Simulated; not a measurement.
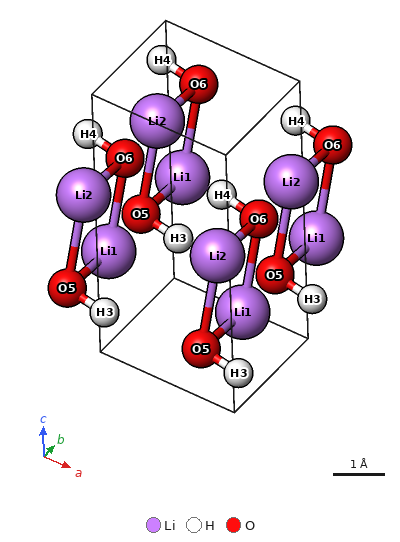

Figure 1. The structure as given in the input (ball-and-stick view of the cell of the calculation, seen slightly off an axis; atoms are numbered from 1 in the order of the input). Near neighbours in the crystal (not all of them lie inside the picture): Li has 2 O at 1.97 Å; H has 1 O at 0.97 Å; O has 1 H at 0.97 Å and 2 Li at 1.97 Å.

**Geometry relaxation of LiHO (part 1 of 3)**

- system: LiHO (6 atoms in the cell)
- method: DFT PBE+D3(BJ), scalar-relativistic, plane waves, PAW, no spin polarisation

The structure derives from a Materials Project entry. It belongs to a series of runs on one base structure; here: 2 of 2 H2O taken out, relaxed. Figures and captions count atoms from 1; the log counts them from 0 in places.

### What the program printed
```
Engine: dft, x86_64-unknown-linux-gnu
Pseudopotentials: kind: paw
Pseudopotential: Li, paw, valence charge 3, recommended cutoff 420 eV (normal), Li.paw
Pseudopotential: H, paw, valence charge 1, recommended cutoff 420 eV (normal), H.paw
Pseudopotential: O, paw, valence charge 6, recommended cutoff 420 eV (normal), O.paw
Functional definition: PBE
  parameter kappa = 0.804
  parameter beta = 0.06672455060314922
  exchange = pbe_x(kappa = kappa, mu = beta*pi^2/3)
  correlation = pbe_c(beta = beta)
Crystal: 6 atoms, lattice volume = 89.808 Å³
Basis set: ecut = 420 eV, 1753 PW (Γ), exchange–correlation on 48×80×80 points (8 copies of the dense FFT grid, shifted against one another)
Bands: 16, of which v1, the nominal top of the filled ones, is band 10 counted from 1 (9 counted from 0)
Symmetry: 2 space group operations
Space group: P-1 (ITA 2), of the structure as read, at distance tolerance 4.5e-5 Å
k-points: 52 of 96
Non-local potential: Li, projectors of the file, l = 0: 3, l = 1: 2, l = 2: 1
Non-local potential: H, projectors of the file, l = 0: 2, l = 1: 1
Non-local potential: O, projectors of the file, l = 0: 2, l = 1: 2, l = 2: 1
PAW form: soft (Blöchl's): semilocal exchange-correlation on the pseudo side does not see the compensation charge
PAW one-centre angular grid: Li, 110 points (default); XC on 64 Gauss nodes
PAW one-centre angular grid: H, 110 points (default); XC on 64 Gauss nodes
PAW one-centre angular grid: O, 110 points (default); XC on 64 Gauss nodes
Initial density: superposition of atomic densities (neutral atoms: chi_scale 0, normalization atom), corrected by the library's trained network
Initial wavefunctions: pseudopotential atomic-orbital guess
Functional: x = pbe(κ = 0.804, μ = 0.2195149727645171), c = pbe(β = 0.06672455060314922)
SCF iter   1: F=—  HF=-1578.516047 eV  |F-HF|=—  |Δ(HF+E_count)|=         —  Δρ=4.04e-3  dr2=1.95e-2  ethr=1.77e-3  ⟨swp⟩=5.9  Hψ=4450  notcnv=0  defer=3
preconditioner: auto → none  [insulator: Δε(μ)=2.772 eV  Ē_g=13.254 eV  σ=0.020 eV  W_gap=1.00  n_scr=10 (ndim 8)  ℏωp=15.7 eV  f_vac=0.286  D(μ)=0.00/eV (n_scr^D=0)  ε∞_Penn≈2.4]
SCF iter   2: F=—  HF=-1578.512550 eV  |F-HF|=—  |Δ(HF+E_count)|=   3.50e-3  Δρ=3.66e-3  dr2=7.85e-3  ethr=9.77e-5  ⟨swp⟩=2.1  Hψ=1807  notcnv=0  defer=80
SCF iter   3: F=—  HF=-1578.510701 eV  |F-HF|=—  |Δ(HF+E_count)|=   1.85e-3  Δρ=7.17e-4  dr2=4.50e-4  ethr=3.93e-5  ⟨swp⟩=2.0  Hψ=1304  notcnv=0  defer=80
SCF iter   4: F=—  HF=-1578.510451 eV  |F-HF|=—  |Δ(HF+E_count)|=   2.50e-4  Δρ=1.60e-4  dr2=1.12e-5  ethr=2.25e-6  ⟨swp⟩=2.1  Hψ=1266  notcnv=0  defer=80
SCF iter   5: F=—  HF=-1578.510301 eV  |F-HF|=—  |Δ(HF+E_count)|=   1.49e-4  Δρ=2.43e-5  dr2=2.73e-7  ethr=5.59e-8  ⟨swp⟩=2.2  Hψ=1240  notcnv=0  defer=80
SCF iter   6: F=-1578.510302 eV  HF=-1578.510302 eV  |F-HF|=2.53e-8  |Δ(HF+E_count)|=   9.13e-7  Δρ=3.80e-6  dr2=7.24e-9  ethr=5.00e-10  ⟨swp⟩=12.8  Hψ=5643  notcnv=0
SCF 1 converged in 6 iterations: F = -1578.510302 eV  dr2 = 7.24e-9
  greatest PAW one-centre occupation: 1.000 electrons in one spin orbital (limit 2), on the Li atom at site 1 (counted from 0), in its partial waves of l = 0
relax step   1: F+E_penalty+E_count = -1578.51030238 eV  Δ(F+E_penalty+E_count) = +0.000e0 eV  max|allowed force component| = 7.466e-1 eV/Å  Δτ_max = 0.0000 Å  P = -4.075 GPa  Ω = 89.808 Å³  (6 SCF iters, dr2 threshold 1.00e-7 eV, accepted)
Crystal: 6 atoms, lattice volume = 84.098 Å³
Basis set: ecut = 420 eV, 1627 PW (Γ), exchange–correlation on 48×80×80 points (8 copies of the dense FFT grid, shifted against one another)
Initial density: handed on by an earlier stage of this run
Initial wavefunctions: those handed on with the density
iter 1 solved again at ethr=2.28e-4 eV; its pass at ethr=3.10e-3 eV (dr2=4.56e-2 eV) is discarded
SCF iter   1: F=—  HF=-1578.831647 eV  |F-HF|=—  |Δ(HF+E_count)|=         —  Δρ=1.09e-2  dr2=4.64e-2  ethr=2.28e-4  ⟨swp⟩=1.3  Hψ=5603  notcnv=0
preconditioner: auto → none  [insulator: Δε(μ)=2.779 eV  Ē_g=13.400 eV  σ=0.020 eV  W_gap=1.00  n_scr=10 (ndim 8)  ℏωp=16.2 eV  f_vac=0.235  D(μ)=0.00/eV (n_scr^D=0)  ε∞_Penn≈2.5]
SCF iter   2: F=—  HF=-1578.830956 eV  |F-HF|=—  |Δ(HF+E_count)|=   6.91e-4  Δρ=5.38e-3  dr2=7.68e-3  ethr=2.28e-4  ⟨swp⟩=2.1  Hψ=1333  notcnv=0
SCF iter   3: F=—  HF=-1578.834174 eV  |F-HF|=—  |Δ(HF+E_count)|=   3.22e-3  Δρ=2.01e-3  dr2=2.53e-3  ethr=3.84e-5  ⟨swp⟩=2.0  Hψ=1455  notcnv=0
SCF iter   4: F=—  HF=-1578.833818 eV  |F-HF|=—  |Δ(HF+E_count)|=   3.56e-4  Δρ=7.49e-4  dr2=2.83e-4  ethr=1.27e-5  ⟨swp⟩=2.0  Hψ=1494  notcnv=0
SCF iter   5: F=—  HF=-1578.833698 eV  |F-HF|=—  |Δ(HF+E_count)|=   1.20e-4  Δρ=1.53e-4  dr2=9.30e-6  ethr=1.42e-6  ⟨swp⟩=2.6  Hψ=1246  notcnv=0
SCF iter   6: F=-1578.833703 eV  HF=-1578.833703 eV  |F-HF|=1.25e-7  |Δ(HF+E_count)|=   4.40e-6  Δρ=1.68e-5  dr2=1.18e-7  ethr=3.00e-9  ⟨swp⟩=8.0  Hψ=5910  notcnv=0
SCF 2 converged in 6 iterations: F = -1578.833703 eV  dr2 = 1.18e-7
relax step   2: F+E_penalty+E_count = -1578.83370266 eV  Δ(F+E_penalty+E_count) = -3.234e-1 eV  max|allowed force component| = 5.894e-1 eV/Å  Δτ_max = 0.1038 Å  P = -4.208 GPa  Ω = 84.098 Å³  energy of the carried Pulay correction = +1.312e-2 eV  (6 SCF iters, dr2 threshold 6.00e-7 eV, accepted)
[... from here on the SCF iterations and repeated set-up lines of each step are left out, up to the last step ...]
SCF 3 converged in 6 iterations: F = -1579.082281 eV  dr2 = 1.16e-7
relax step   3: F+E_penalty+E_count = -1579.08228088 eV  Δ(F+E_penalty+E_count) = -2.486e-1 eV  max|allowed force component| = 3.835e-1 eV/Å  Δτ_max = 0.0619 Å  P = -2.309 GPa  Ω = 77.437 Å³  energy of the carried Pulay correction = +2.957e-2 eV  (6 SCF iters, dr2 threshold 6.00e-7 eV, accepted)
SCF 4 converged in 6 iterations: F = -1579.286230 eV  dr2 = 3.59e-7
relax step   4: F+E_penalty+E_count = -1579.28623015 eV  Δ(F+E_penalty+E_count) = -2.039e-1 eV  max|allowed force component| = 1.692e-1 eV/Å  Δτ_max = 0.0903 Å  P = -2.374 GPa  Ω = 70.389 Å³  energy of the carried Pulay correction = +4.846e-2 eV  (6 SCF iters, dr2 threshold 6.00e-7 eV, accepted)
SCF 5 converged in 6 iterations: F = -1579.511426 eV  dr2 = 5.14e-7
relax step   5: F+E_penalty+E_count = -1579.51142629 eV  Δ(F+E_penalty+E_count) = -2.252e-1 eV  max|allowed force component| = 2.586e-1 eV/Å  Δτ_max = 0.1034 Å  P = -1.797 GPa  Ω = 62.118 Å³  energy of the carried Pulay correction = +7.289e-2 eV  (6 SCF iters, dr2 threshold 6.00e-7 eV, accepted)
SCF 6 converged in 6 iterations: F = -1579.778893 eV  dr2 = 1.35e-8
relax step   6: F+E_penalty+E_count = -1579.77889269 eV  Δ(F+E_penalty+E_count) = -2.675e-1 eV  max|allowed force component| = 2.461e-1 eV/Å  Δτ_max = 0.1299 Å  P = -2.215 GPa  Ω = 53.830 Å³  energy of the carried Pulay correction = +1.002e-1 eV  (6 SCF iters, dr2 threshold 6.00e-7 eV, accepted)
SCF 7 converged in 6 iterations: F = -1580.005825 eV  dr2 = 3.63e-9
relax step   7: F+E_penalty+E_count = -1580.00582518 eV  Δ(F+E_penalty+E_count) = -2.269e-1 eV  max|allowed force component| = 2.457e-1 eV/Å  Δτ_max = 0.1125 Å  P = -0.827 GPa  Ω = 48.514 Å³  energy of the carried Pulay correction = +1.193e-1 eV  (6 SCF iters, dr2 threshold 6.00e-7 eV, accepted)
SCF 8 converged in 6 iterations: F = -1580.205185 eV  dr2 = 6.58e-9
relax step   8: F+E_penalty+E_count = -1580.20518525 eV  Δ(F+E_penalty+E_count) = -1.994e-1 eV  max|allowed force component| = 4.700e-1 eV/Å  Δτ_max = 0.1407 Å  P = -0.035 GPa  Ω = 44.983 Å³  energy of the carried Pulay correction = +1.329e-1 eV  (6 SCF iters, dr2 threshold 6.00e-7 eV, accepted)
SCF 9 converged in 6 iterations: F = -1580.358919 eV  dr2 = 3.35e-9
relax step   9: F+E_penalty+E_count = -1580.35891890 eV  Δ(F+E_penalty+E_count) = -1.537e-1 eV  max|allowed force component| = 2.109e-1 eV/Å  Δτ_max = 0.1899 Å  P = +1.070 GPa  Ω = 44.934 Å³  energy of the carried Pulay correction = +1.330e-1 eV  (6 SCF iters, dr2 threshold 6.00e-7 eV, accepted)
SCF 10 converged in 6 iterations: F = -1580.507892 eV  dr2 = 6.52e-8
relax step  10: F+E_penalty+E_count = -1580.50789154 eV  Δ(F+E_penalty+E_count) = -1.490e-1 eV  max|allowed force component| = 3.216e-1 eV/Å  Δτ_max = 0.1921 Å  P = -1.063 GPa  Ω = 46.301 Å³  energy of the carried Pulay correction = +1.277e-1 eV  (6 SCF iters, dr2 threshold 6.00e-7 eV, accepted)
SCF 11 converged in 6 iterations: F = -1580.710187 eV  dr2 = 4.65e-9
relax step  11: F+E_penalty+E_count = -1580.71018749 eV  Δ(F+E_penalty+E_count) = -2.023e-1 eV  max|allowed force component| = 7.233e-1 eV/Å  Δτ_max = 0.1944 Å  P = -1.881 GPa  Ω = 45.131 Å³  energy of the carried Pulay correction = +1.323e-1 eV  (6 SCF iters, dr2 threshold 6.00e-7 eV, accepted)
SCF 12 converged in 6 iterations: F = -1580.874828 eV  dr2 = 2.74e-9
relax step  12: F+E_penalty+E_count = -1580.87482811 eV  Δ(F+E_penalty+E_count) = -1.646e-1 eV  max|allowed force component| = 1.870e-1 eV/Å  Δτ_max = 0.1594 Å  P = +2.035 GPa  Ω = 42.737 Å³  energy of the carried Pulay correction = +1.418e-1 eV  (6 SCF iters, dr2 threshold 6.00e-7 eV, accepted)
SCF 13 converged in 6 iterations: F = -1580.860055 eV  dr2 = 5.54e-10
relax step  13: F+E_penalty+E_count = -1580.86005459 eV  Δ(F+E_penalty+E_count) = +1.477e-2 eV  max|allowed force component| = 1.558e0 eV/Å  Δτ_max = 0.0547 Å  P = -1.611 GPa  Ω = 42.792 Å³  energy of the carried Pulay correction = +1.416e-1 eV  (6 SCF iters, dr2 threshold 6.00e-7 eV, rejected (line search))
SCF 14 converged in 6 iterations: F = -1580.910023 eV  dr2 = 3.01e-10
relax step  14: F+E_penalty+E_count = -1580.91002337 eV  Δ(F+E_penalty+E_count) = -3.520e-2 eV  max|allowed force component| = 8.742e-2 eV/Å  Δτ_max = 0.0232 Å  P = +1.532 GPa  Ω = 43.187 Å³  energy of the carried Pulay correction = +1.400e-1 eV  (6 SCF iters, accepted)
SCF 15 converged in 6 iterations: F = -1580.929344 eV  dr2 = 3.49e-10
relax step  15: F+E_penalty+E_count = -1580.92934391 eV  Δ(F+E_penalty+E_count) = -1.932e-2 eV  max|allowed force component| = 1.418e-1 eV/Å  Δτ_max = 0.0336 Å  P = +0.392 GPa  Ω = 44.047 Å³  energy of the carried Pulay correction = +1.365e-1 eV  (6 SCF iters, dr2 threshold 6.00e-7 eV, accepted)
SCF 16 converged in 6 iterations: F = -1580.942614 eV  dr2 = 2.32e-9
relax step  16: F+E_penalty+E_count = -1580.94261365 eV  Δ(F+E_penalty+E_count) = -1.327e-2 eV  max|allowed force component| = 1.001e-2 eV/Å  Δτ_max = 0.0847 Å  P = +0.120 GPa  Ω = 45.202 Å³  energy of the carried Pulay correction = +1.320e-1 eV  (6 SCF iters, dr2 threshold 6.00e-7 eV, accepted)
SCF 17 converged in 6 iterations: F = -1580.943810 eV  dr2 = 5.54e-10
relax step  17: F+E_penalty+E_count = -1580.94380975 eV  Δ(F+E_penalty+E_count) = -1.196e-3 eV  max|allowed force component| = 1.234e-1 eV/Å  Δτ_max = 0.0589 Å  P = -0.222 GPa  Ω = 45.777 Å³  energy of the carried Pulay correction = +1.298e-1 eV  (6 SCF iters, dr2 threshold 6.00e-7 eV, accepted)
SCF 18 converged in 6 iterations: F = -1580.945798 eV  dr2 = 8.70e-11
relax step  18: F+E_penalty+E_count = -1580.94579812 eV  Δ(F+E_penalty+E_count) = -1.988e-3 eV  max|allowed force component| = 5.252e-2 eV/Å  Δτ_max = 0.0159 Å  P = +0.262 GPa  Ω = 45.687 Å³  energy of the carried Pulay correction = +1.301e-1 eV  (6 SCF iters, dr2 threshold 6.00e-7 eV, accepted)
SCF 19 converged in 6 iterations: F = -1580.946533 eV  dr2 = 1.81e-11
relax step  19: F+E_penalty+E_count = -1580.94653333 eV  Δ(F+E_penalty+E_count) = -7.352e-4 eV  max|allowed force component| = 5.588e-2 eV/Å  Δτ_max = 0.0109 Å  P = -0.107 GPa  Ω = 45.628 Å³  energy of the carried Pulay correction = +1.303e-1 eV  (6 SCF iters, dr2 threshold 4.60e-7 eV, accepted)
SCF 20 converged in 6 iterations: F = -1580.946501 eV  dr2 = 7.14e-13
relax step  20: F+E_penalty+E_count = -1580.94650095 eV  Δ(F+E_penalty+E_count) = +3.238e-5 eV  max|allowed force component| = 2.937e-3 eV/Å  Δτ_max = 0.0032 Å  P = +0.015 GPa  Ω = 45.665 Å³  energy of the carried Pulay correction = +1.302e-1 eV  (6 SCF iters, dr2 threshold 2.27e-7 eV, accepted)
SCF 21 converged in 6 iterations: F = -1580.969971 eV  dr2 = 7.51e-12
relax step  21: F+E_penalty+E_count = -1580.96997121 eV  Δ(F+E_penalty+E_count) = -2.347e-2 eV  max|allowed force component| = 3.301e-3 eV/Å  Δτ_max = 0.0000 Å  P = +0.519 GPa  Ω = 45.665 Å³  stress off target by 2.61e0 GPa  SCF on the basis re-selected at this cell (its energy is not comparable with the rows above)  (6 SCF iters)
SCF 22 converged in 6 iterations: F = -1580.996423 eV  dr2 = 8.00e-10
relax step  22: F+E_penalty+E_count = -1580.99642253 eV  Δ(F+E_penalty+E_count) = -2.645e-2 eV  max|allowed force component| = 2.760e-2 eV/Å  Δτ_max = 0.0580 Å  P = +0.598 GPa  Ω = 46.233 Å³  energy of the carried Pulay correction = -1.067e-3 eV  (6 SCF iters, dr2 threshold 6.00e-7 eV, accepted)
SCF 23 converged in 6 iterations: F = -1581.008059 eV  dr2 = 7.31e-10
relax step  23: F+E_penalty+E_count = -1581.00805923 eV  Δ(F+E_penalty+E_count) = -1.164e-2 eV  max|allowed force component| = 2.349e-1 eV/Å  Δτ_max = 0.0328 Å  P = +0.605 GPa  Ω = 47.087 Å³  energy of the carried Pulay correction = -3.109e-3 eV  (6 SCF iters, dr2 threshold 6.00e-7 eV, accepted)
SCF 24 converged in 6 iterations: F = -1581.008757 eV  dr2 = 6.54e-11
relax step  24: F+E_penalty+E_count = -1581.00875723 eV  Δ(F+E_penalty+E_count) = -6.980e-4 eV  max|allowed force component| = 1.638e-1 eV/Å  Δτ_max = 0.0107 Å  P = -0.386 GPa  Ω = 47.439 Å³  energy of the carried Pulay correction = -4.049e-3 eV  (6 SCF iters, dr2 threshold 6.00e-7 eV, accepted)
SCF 25 converged in 6 iterations: F = -1581.009652 eV  dr2 = 4.12e-12
relax step  25: F+E_penalty+E_count = -1581.00965195 eV  Δ(F+E_penalty+E_count) = -8.947e-4 eV  max|allowed force component| = 1.670e-3 eV/Å  Δτ_max = 0.0043 Å  P = -0.004 GPa  Ω = 47.361 Å³  energy of the carried Pulay correction = -3.767e-3 eV  (6 SCF iters, dr2 threshold 6.00e-7 eV, accepted)
SCF 26 converged in 6 iterations: F = -1581.033415 eV  dr2 = 1.02e-11
relax step  26: F+E_penalty+E_count = -1581.03341461 eV  Δ(F+E_penalty+E_count) = -2.376e-2 eV  max|allowed force component| = 1.136e-2 eV/Å  Δτ_max = 0.0000 Å  P = +0.657 GPa  Ω = 47.361 Å³  stress off target by 1.89e0 GPa  SCF on the basis re-selected at this cell (its energy is not comparable with the rows above)  (6 SCF iters)
SCF 27 converged in 6 iterations: F = -1581.045476 eV  dr2 = 1.95e-10
relax step  27: F+E_penalty+E_count = -1581.04547558 eV  Δ(F+E_penalty+E_count) = -1.206e-2 eV  max|allowed force component| = 8.770e-3 eV/Å  Δτ_max = 0.0262 Å  P = +0.433 GPa  Ω = 48.146 Å³  energy of the carried Pulay correction = -2.135e-3 eV  (6 SCF iters, dr2 threshold 6.00e-7 eV, accepted)
SCF 28 converged in 6 iterations: F = -1581.047585 eV  dr2 = 3.39e-8
relax step  28: F+E_penalty+E_count = -1581.04758459 eV  Δ(F+E_penalty+E_count) = -2.109e-3 eV  max|allowed force component| = 1.465e-1 eV/Å  Δτ_max = 0.0295 Å  P = +0.150 GPa  Ω = 49.069 Å³  energy of the carried Pulay correction = -4.439e-3 eV  (6 SCF iters, dr2 threshold 6.00e-7 eV, accepted)
SCF 29 converged in 6 iterations: F = -1581.048538 eV  dr2 = 2.74e-11
relax step  29: F+E_penalty+E_count = -1581.04853838 eV  Δ(F+E_penalty+E_count) = -9.538e-4 eV  max|allowed force component| = 3.227e-3 eV/Å  Δτ_max = 0.0048 Å  P = -0.010 GPa  Ω = 48.974 Å³  energy of the carried Pulay correction = -4.353e-3 eV  (6 SCF iters, dr2 threshold 6.00e-7 eV, accepted)
SCF 30 converged in 6 iterations: F = -1581.061323 eV  dr2 = 9.76e-13
relax step  30: F+E_penalty+E_count = -1581.06132303 eV  Δ(F+E_penalty+E_count) = -1.278e-2 eV  max|allowed force component| = 9.545e-3 eV/Å  Δτ_max = 0.0000 Å  P = +0.340 GPa  Ω = 48.974 Å³  stress off target by 9.40e-1 GPa  SCF on the basis re-selected at this cell (its energy is not comparable with the rows above)  (6 SCF iters)
SCF 31 converged in 6 iterations: F = -1581.063908 eV  dr2 = 1.34e-10
relax step  31: F+E_penalty+E_count = -1581.06390793 eV  Δ(F+E_penalty+E_count) = -2.585e-3 eV  max|allowed force component| = 1.763e-2 eV/Å  Δτ_max = 0.0149 Å  P = +0.212 GPa  Ω = 49.453 Å³  energy of the carried Pulay correction = -1.346e-3 eV  (6 SCF iters, dr2 threshold 6.00e-7 eV, accepted)
SCF 32 converged in 5 iterations: F = -1581.062574 eV  dr2 = 1.29e-7
relax step  32: F+E_penalty+E_count = -1581.06257365 eV  Δ(F+E_penalty+E_count) = +1.334e-3 eV  max|allowed force component| = 3.779e-2 eV/Å  Δτ_max = 0.0175 Å  P = +0.169 GPa  Ω = 50.046 Å³  energy of the carried Pulay correction = -3.526e-3 eV  (5 SCF iters, dr2 threshold 3.03e-7 eV, accepted)
SCF 33 converged in 6 iterations: F = -1581.062778 eV  dr2 = 6.08e-12
relax step  33: F+E_penalty+E_count = -1581.06277804 eV  Δ(F+E_penalty+E_count) = -2.044e-4 eV  max|allowed force component| = 5.277e-3 eV/Å  Δτ_max = 0.0034 Å  P = +0.026 GPa  Ω = 50.010 Å³  energy of the carried Pulay correction = -3.405e-3 eV  (6 SCF iters, dr2 threshold 1.93e-7 eV, accepted)
SCF 34 converged in 6 iterations: F = -1581.067599 eV  dr2 = 4.86e-13
relax step  34: F+E_penalty+E_count = -1581.06759856 eV  Δ(F+E_penalty+E_count) = -4.821e-3 eV  max|allowed force component| = 7.780e-3 eV/Å  Δτ_max = 0.0000 Å  P = +0.078 GPa  Ω = 50.010 Å³  stress off target by 2.58e-1 GPa  SCF on the basis re-selected at this cell (its energy is not comparable with the rows above)  (6 SCF iters)
SCF 35 converged in 5 iterations: F = -1581.067334 eV  dr2 = 2.54e-8
relax step  35: F+E_penalty+E_count = -1581.06733437 eV  Δ(F+E_penalty+E_count) = +2.642e-4 eV  max|allowed force component| = 1.380e-3 eV/Å  Δτ_max = 0.0063 Å  P = +0.026 GPa  Ω = 50.252 Å³  energy of the carried Pulay correction = -7.236e-4 eV  (5 SCF iters, dr2 threshold 1.66e-7 eV, accepted)
Basis set: ecut = 420 eV, 953 PW (Γ), exchange–correlation on 60×48×48 points (8 copies of the dense FFT grid, shifted against one another)
iter 1 solved again at ethr=7.72e-8 eV; its pass at ethr=3.10e-3 eV (dr2=1.54e-5 eV) is discarded
SCF iter   1: F=—  HF=-1581.068116 eV  |F-HF|=—  |Δ(HF+E_count)|=         —  Δρ=6.47e-5  dr2=1.93e-7  ethr=7.72e-8  ⟨swp⟩=3.0  Hψ=6365  notcnv=0
preconditioner: auto → none  [insulator: Δε(μ)=4.373 eV  Ē_g=16.874 eV  σ=0.020 eV  W_gap=1.00  n_scr=6 (ndim 8)  ℏωp=21.0 eV  f_vac=0.009  D(μ)=0.00/eV (n_scr^D=0)  ε∞_Penn≈2.5]
SCF iter   2: F=—  HF=-1581.068043 eV  |F-HF|=—  |Δ(HF+E_count)|=   7.26e-5  Δρ=3.18e-5  dr2=4.54e-8  ethr=9.65e-10  ⟨swp⟩=2.0  Hψ=1352  notcnv=0
iter 3 did not close the SCF: its close was put off for the readings that it lacked (scf_convergence_deferred on its scf_iter line)
SCF iter   3: F=-1581.068048 eV  HF=-1581.068048 eV  |F-HF|=1.11e-8  |Δ(HF+E_count)|=   4.78e-6  Δρ=1.90e-6  dr2=4.25e-10  ethr=2.27e-10  ⟨swp⟩=2.0  Hψ=1225  notcnv=0
iter 4 did not close the SCF: its close was put off for the readings that it lacked (scf_convergence_deferred on its scf_iter line)
SCF iter   4: F=-1581.068048 eV  HF=-1581.068048 eV  |F-HF|=1.66e-10  |Δ(HF+E_count)|=   1.10e-8  Δρ=3.71e-7  dr2=1.78e-11  ethr=2.13e-12  ⟨swp⟩=2.0  Hψ=1221  notcnv=0
iter 5 did not close the SCF: its close was put off for the readings that it lacked (scf_convergence_deferred on its scf_iter line)
SCF iter   5: F=-1581.068048 eV  HF=-1581.068048 eV  |F-HF|=4.55e-13  |Δ(HF+E_count)|=  1.70e-10  Δρ=3.55e-8  dr2=2.14e-13  ethr=1.00e-12  ⟨swp⟩=1.0  Hψ=832  notcnv=0
iter 6 did not close the SCF: its close was put off for the readings that it lacked (scf_convergence_deferred on its scf_iter line)
SCF iter   6: F=-1581.068048 eV  HF=-1581.068048 eV  |F-HF|=4.55e-13  |Δ(HF+E_count)|=  1.36e-12  Δρ=7.37e-9  dr2=1.48e-14  ethr=1.00e-12  ⟨swp⟩=1.0  Hψ=832  notcnv=0
SCF iter   7: F=-1581.068048 eV  HF=-1581.068048 eV  |F-HF|=2.27e-13  |Δ(HF+E_count)|=  2.27e-13  Δρ=2.35e-9  dr2=2.07e-15  ethr=1.00e-12  ⟨swp⟩=3.6  Hψ=2911  notcnv=0
SCF 36 converged in 7 iterations: F = -1581.068048 eV  dr2 = 2.07e-15
relax step  36: F+E_penalty+E_count = -1581.06804807 eV  Δ(F+E_penalty+E_count) = -7.137e-4 eV  max|allowed force component| = 1.648e-3 eV/Å  Δτ_max = 0.0000 Å  P = +0.030 GPa  Ω = 50.252 Å³  stress off target by 1.33e-1 GPa  SCF on the basis re-selected at this cell (its energy is not comparable with the rows above)  (7 SCF iters)
```

Time and hardware: the PBE+D3(BJ) cell relaxation behind this (6 atoms in its input) took 46 s on 2 threads of Intel Xeon Platinum 8488C (Sapphire Rapids), with a peak memory of 0.46 GiB. The command was `dft run input.yaml --threads 2 --pin off --max-ram 5120MiB --backend cpu --events-out ev --progress --plain --runs-dir out`. The host was shared with other jobs. The program was a development build.
